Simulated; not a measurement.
# Infrared lines of HfSiO₄

Hafnon (HfSiO₄), tetragonal, space group I4₁/amd (No. 141), a = 6.524 Å and c = 5.923 Å. The modes were computed with LDA by finite displacements in a 2 × 2 × 2 supercell (a plane-wave cutoff of 420 eV and 6 × 6 × 6 k-points for the unit cell), at the computed lattice constants. Each line is drawn with a width of 12 cm⁻¹, chosen for the plot; the lines are those of transverse modes, and the longitudinal ones of polar modes lie higher.

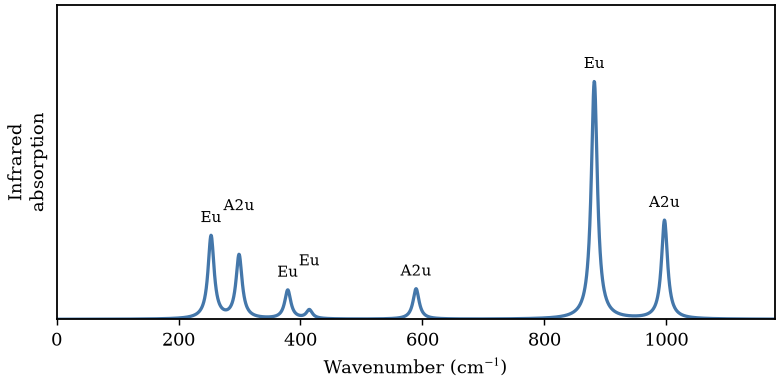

Of the 36 modes at the zone centre three are acoustic. The other 33 lie at 24 frequencies. In the infrared spectrum the Eu mode at 881.9 cm⁻¹ stands out.

Run time: 26 min on 1 × NVIDIA GB200 (shared by up to 2 runs) with 18 threads of Arm Neoverse V2, shared host (finite-displacement phonons and thermal conductivity, LDA, HfSiO4, 12 atoms in the unit cell, k-mesh 6×6×6, cutoff 420 eV, supercell 2×2×2, third-order supercell 2×2×2, dense mesh 11×11×11).
